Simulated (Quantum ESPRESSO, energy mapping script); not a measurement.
# MnS: exchange couplings from total energies, part 3 of 3

Aim: the exchange couplings of MnS from the energies of a few collinear orders, and the ordering temperature that they give.

PBE with U = 4 eV on Mn d, ortho-atomic projectors; plane waves, U on orthogonalised atomic orbitals unless named otherwise, collinear spin, no spin–orbit coupling.

So far. Step 9 (Uncompensated ++− start in cell D (6 atoms)): The run ends ferrimagnetic, 39.76 meV a magnetic atom below the parallel order of its cell. Step 10 (Run 9 (parallel; cell E, 6 atoms)): The run ends ferromagnetic. For each magnetic atom its energy differs from the parallel run of the first cell by 0.69 meV, an error that one common reference would have brought in.

The database entry behind the starting cell differs from later determinations by our own check (an axis about 0.2 % short against later determinations), so it need not match the best structure at ambient conditions.

### Step 11. Order 10: uncompensated ++−, cell E of 6 atoms

Level of this step: PBE with U = 4 eV on Mn d, ortho-atomic projectors, GBRV potentials (Quantum ESPRESSO).

This order reverses 5.33 of the 12 neighbours at 3.68 Å, 1.33 of the 6 neighbours at 5.21 Å and 16 of the 24 neighbours at 6.38 Å, counted for an average magnetic atom.

File pw.in:

```
&control
  calculation = 'scf'
  prefix = 'pw'
  outdir = './tmp/'
  pseudo_dir = './pseudo/'
  verbosity = 'low'
/
&system
  ibrav = 0
  nat = 6
  ntyp = 3
  ecutwfc = 45
  ecutrho = 360
  nbnd = 49
  occupations = 'smearing'
  smearing = 'fd'
  degauss = 0.00367493
  nspin = 2
  starting_magnetization(1) = 0.3000
  starting_magnetization(2) = -0.3000
/
&electrons
  conv_thr = 1.5e-08
  electron_maxstep = 120
  mixing_beta = 0.3
  mixing_mode = 'plain'
/
ATOMIC_SPECIES
  Mn1 54.9380 Mn.upf
  Mn2 54.9380 Mn.upf
  S 32.0600 S.upf
CELL_PARAMETERS angstrom
  0.00000000 2.60450000 2.60450000
  0.00000000 2.60450000 -2.60450000
  -7.81350000 -2.60450000 0.00000000
ATOMIC_POSITIONS crystal
  Mn1 0.00000000 0.00000000 0.00000000
  Mn1 0.33333333 0.33333333 0.66666667
  Mn2 0.66666667 0.66666667 0.33333333
  S 0.83333333 0.83333333 0.66666667
  S 0.16666667 0.16666667 0.33333333
  S 0.50000000 0.50000000 0.00000000
K_POINTS automatic
  6 6 6 0 0 0
HUBBARD {ortho-atomic}
U Mn1-3d 4
U Mn2-3d 4
```

Run with:

```sh
$ OMP_NUM_THREADS=1 mpirun -n 4 pw.x -nk 4 -in pw.in > pw.out
```

The program printed:

```text
[banner, memory and clock lines left out]
Program PWSCF v.7.5 starts
[...]
unit-cell volume          =     715.3539 (a.u.)^3
     number of atoms/cell      =            6
[...]
number of electrons       =        63.00
     number of Kohn-Sham states=           49
     kinetic-energy cutoff     =      45.0000  Ry
     charge density cutoff     =     360.0000  Ry
[...]
The total energy is F=E-TS. E is the sum of the following terms:
     one-electron contribution =    -397.47541181 Ry
     hartree contribution      =     221.64274690 Ry
     xc contribution           =    -105.79672213 Ry
     ewald contribution        =    -424.47984633 Ry
     Hubbard energy            =       0.12524880 Ry
     total magnetization       =     5.00 Bohr mag/cell
     absolute magnetization    =    14.58 Bohr mag/cell
     convergence has been achieved in  12 iterations
[key lines of the parts left out:]
!    total energy              =    -705.98398457 Ry
the Fermi energy is    10.7001 ev
```

Wall time 75 s (4 MPI ranks of Arm Neoverse V1, shared host); peak memory 0.9 GiB; 5 min of CPU time.

The run ends ferrimagnetic, 28.05 meV a magnetic atom below the parallel order of its cell.

### Step 12. From energies to couplings

Each energy difference is a sum of couplings weighted by the pairs that the order reverses. A few near shells are fitted to the differences by least squares. Energies are those extrapolated to zero occupation width, not the free energies F.

The orders side by side; each is measured from the parallel order in the same cell and on the same mesh:

| order | atoms | energy (meV a magnetic atom) | moments (μB) | moments kept as typed | opposed neighbours at 3.68, 5.21, 6.38 Å |
| --- | --- | --- | --- | --- | --- |
| parallel in cell A | 4 | 0.00 | 4.51 | yes | 0, 0, 0 |
| compensated +− in cell A | 4 | -56.85 | 4.43 | yes | 6, 6, 12 |
| parallel in cell B | 4 | 0.00 | 4.51 | yes | 0, 0, 0 |
| compensated +− in cell B | 4 | -21.44 | 4.48 | yes | 8, 0, 16 |
| parallel in cell C | 6 | 0.00 | 4.51 | yes | 0, 0, 0 |
| uncompensated ++− in cell C | 6 | -44.20 | 4.42 to 4.46 | yes | 4, 4, 12 |
| parallel in cell D | 6 | 0.00 | 4.51 | yes | 0, 0, 0 |
| uncompensated ++− in cell D | 6 | -39.76 | 4.43 to 4.47 | yes | 6.67, 2.67, 8 |
| parallel in cell E | 6 | 0.00 | 4.51 | yes | 0, 0, 0 |
| uncompensated ++− in cell E | 6 | -28.05 | 4.46 to 4.48 | yes | 5.33, 1.33, 16 |

The Heisenberg fit (each pair counts twice, positive J is ferromagnetic):

| pair | distance (Å) | neighbours | J (meV) |
| --- | --- | --- | --- |
| Mn–Mn | 3.68 | 12 | -1.01 |
| Mn–Mn | 5.21 | 6 | -3.49 |
| Mn–Mn | 6.38 | 24 | -0.151 |
| Mn–Mn | 7.37 | 12 | -0.400 |

Adding the shell at 8.24 Å gives -0.86, -3.4, -0.13, -0.43 and -0.12 meV and a mean-field temperature of 118 K, an exact solve that tests nothing.

In mean field these couplings order at 125 K, at q = (0.50, 0.50, 0.50) in fractions of the conventional cell's reciprocal vectors, and give a Curie–Weiss temperature of -320 K.

### Step 13. Ordering temperature by Monte Carlo

Mean field ignores fluctuations and overstates the ordering temperature, so the model is also sampled. The heat capacity peaks where order sets in.

Classical unit spins with these couplings on 8×8×4 copies of a cell that holds the lowest order (512 spins), heat-bath sweeps, cooled from random directions, 831 sweeps to settle and 2493 measured at each temperature, averaged over 4 runs.

| T (K) | order along the lowest pattern | net moment | heat capacity (k_B a spin) |
| --- | --- | --- | --- |
| 15.0 | 0.47 | 0.01 | 1.05 |
| 25.6 | 0.40 | 0.01 | 1.08 |
| 41.6 | 0.43 | 0.01 | 1.19 |
| 52.2 | 0.36 | 0.01 | 1.29 |
| 62.9 | 0.32 | 0.01 | 1.52 |
| 73.5 | 0.26 | 0.02 | 1.84 |
| 78.9 | 0.22 | 0.02 | 1.83 |
| 89.5 | 0.16 | 0.02 | 1.14 |
| 100 | 0.12 | 0.02 | 0.71 |
| 111 | 0.10 | 0.02 | 0.50 |
| 127 | 0.08 | 0.02 | 0.35 |
| 137 | 0.07 | 0.02 | 0.28 |

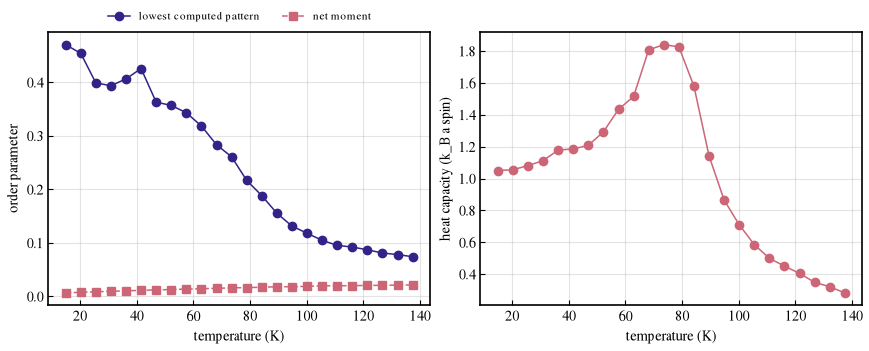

Order parameter and heat capacity against temperature.

The smoothed heat capacity peaks at 74 K. The order column follows one pattern alone; equivalent domains or another pattern share the rest.

### Step 14. Summary of results

```
lowest order tried                    : compensated +− in cell A
largest fitted value, Mn–Mn at 5.21 Å : -3.49 meV
ordering temperature, mean field      : 125 K
heat-capacity peak, Monte Carlo       : 74 K
```

**Reading.** Of the orders tried, MnS prefers the order “compensated +− in cell A” under PBE+U (4 eV), QE, GBRV, with 6 of 12 neighbours at 3.68 Å, 6 of 6 neighbours at 5.21 Å and 12 of 24 neighbours at 6.38 Å opposed, and the heat capacity of the fitted model peaks near 74 K (Monte Carlo, classical spins). The largest fitted coupling is the Mn–Mn pair at 5.21 Å, antiferromagnetic at -3.5 meV, across a ligand at about 180°. The straight metal–ligand–metal path outweighs the right-angled one, the pattern expected of superexchange through one ligand p orbital, which these runs do not test. The orders also reverse pairs at 8.24 Å, which are not fitted, so the fitted values hold their part too. With 5 differences for 4 couplings the fit misses by 1.4 meV at most, a small part of the spread. In the fitted orders moments change by up to 2.0 % against the parallel run of the same cell, so their size stays put. Monte Carlo puts the peak at 0.59 of the mean-field temperature, since mean field leaves out fluctuations. In tests on simple cubic and body-centred models such peaks lay 5 to 6 % under the bulk value. On cooling, the order along the one computed pattern stays at or under 0.47: the model settles in an equivalent domain, a degenerate mixture or another order. The Curie–Weiss temperature is 4.3 times the peak temperature in size, a mark of frustration. The parallel order holds 5 μB a magnetic atom, spin 2.5; the common factor (S+1)/S would raise the classical 74 K to 104 K, a correction that often overshoots. The classical value and the one scaled by (S+1)/S differ by a factor of 1.4, so closeness of either to the measured temperature is partly a matter of convention.

Computed beside measured:

| quantity | measured | PBE+U (4 eV), QE, GBRV, Monte Carlo | PBE+U (4 eV), QE, GBRV, Monte Carlo × (S+1)/S |
| --- | --- | --- | --- |
| ordering temperature (spin model) (K) | 150 | 74 (-50.7 %) | 104 (-30.9 %) |

Measured values from arxiv:1108.4537 (2011).

How well it matches: For the ordering temperature, of the levels listed nearest comes PBE+U (4 eV), QE, GBRV, Monte Carlo × (S+1)/S (-30.9 %, a clear miss) and farthest PBE+U (4 eV), QE, GBRV, Monte Carlo (-50.7 %, a clear miss). A U picked for its result is no test. No cell relaxation is part of this session.

[Logs and program files are shortened in this print: banners, set-up blocks, solver, clock and traceback lines can be left out without a mark of their own.]

[Logs are printed without paths, hosts, clocks, repeated set-up lines and the standing remarks that a program may print on its own settings, such as how far it seeks lower states.]

[Hosts, paths, dates, database ids (printed as entryN), source tags and the programs' standing remarks are cut or masked in the printed files.]

[Where a cell is said to come from a database of computed structures, the database is the Materials Project.]
